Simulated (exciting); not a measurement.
Consider Ba2ZnN2, space group I4/mmm.

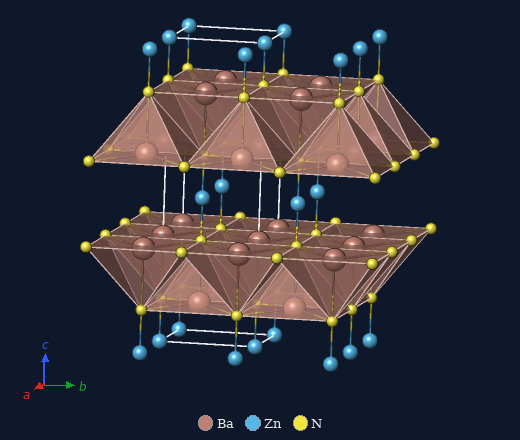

The structure (barium pink, zinc blue, nitrogen yellow). 2×2×1 conventional cells are drawn. Some periodic images of atoms are drawn too.

```cif
data_structure
_symmetry_space_group_name_H-M 'P 1'
_symmetry_Int_Tables_number 1
_cell_length_a 7.1574
_cell_length_b 7.1574
_cell_length_c 7.1574
_cell_angle_alpha 146.278
_cell_angle_beta 146.278
_cell_angle_gamma 48.434
_cell_volume 112.53
loop_
_atom_site_label
_atom_site_type_symbol
_atom_site_fract_x
_atom_site_fract_y
_atom_site_fract_z
_atom_site_occupancy
Ba1 Ba 0.65570 0.65570 0.00000 1
Ba2 Ba 0.34430 0.34430 0.00000 1
Zn3 Zn 0.00000 0.00000 0.00000 1
N4 N 0.85890 0.85890 0.00000 1
N5 N 0.14110 0.14110 0.00000 1
```

Absorber: atom 1, with 1 N at 2.65 Å and 4 N at 2.94 Å (distorted square pyramidal, site symmetry 4mm). Method: exciting, all-electron LAPW+lo, LDA, exchange and screened direct term (singlet BSE), 2×2×3 shifted k points, 62 conduction bands, |G+q| up to 3 bohr⁻¹ (2 in the exchange term), full RPA screening with nempty = 94, Lorentzian half width 1.66 eV.

Q: Predict the Ba L₃ near-edge structure at this level.

Bound core exciton? Undecided on this mesh: the first bright state (over 5 % of the brightest) lies at -0.38 eV from the Kohn–Sham onset and at -0.52 eV from the lowest bare transition of its own mesh; weaker or dark states reach down to -4.39 eV. Maxima (height): 2.8 eV (1.00), 15.9 eV (0.36) and 21.1 eV (0.32).

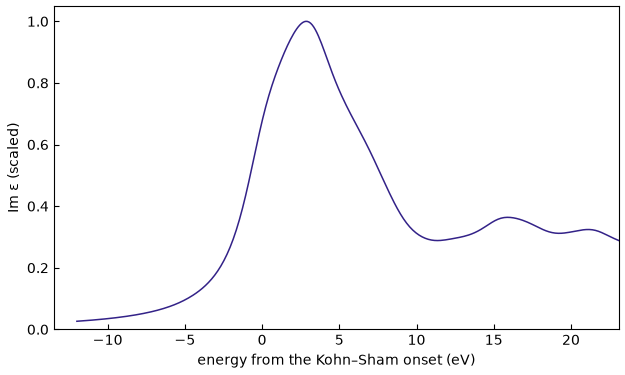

Energy from the Kohn–Sham onset, core level to the lowest empty state found on the meshes used; Im ε in relative units.

With 12 k points the binding energies are rough, and fine structure above the first lines is partly noise of the mesh. The kernel cutoff is low for a compact core orbital, so the effect of exchange is a lower bound. The zero comes from the unshifted 3×3×4 ground-state mesh; it is exact only where the band minimum lies on that mesh. The conduction states carry no spin here, so the exchange coupling to the spinor core hole is only partly held. This core level is treated alone, with no coupling to its spin–orbit partner. The structure is a published determination, not relaxed.

Wall times in the study that this comes from, which may hold more runs than are used here (exciting, LDA, LAPW, Ba2ZnN2, 5 atoms), all on 4 MPI ranks of Intel Xeon at 2.70GHz, shared host:

| run | k-mesh | empty bands | runs | wall time |
| --- | --- | --- | --- | --- |
| SCF | 3×3×4 | – | 2 | 6 to 6.1 min each |
| core-level BSE | 2×2×3 | 62 | 1 | 29 min |

Each time is that of one step. Some steps read the files of earlier runs, which need not all be listed here.

[Banner, clock and machine lines of the logs are left out without a mark of their own.]

[Logs are printed without paths, hosts, clocks, repeated set-up lines and the standing remarks that a program may print on its own settings, such as how far it seeks lower states.]

[Hosts, paths, dates, database ids (printed as entryN), source tags and the programs' standing remarks are cut or masked in the printed files.]
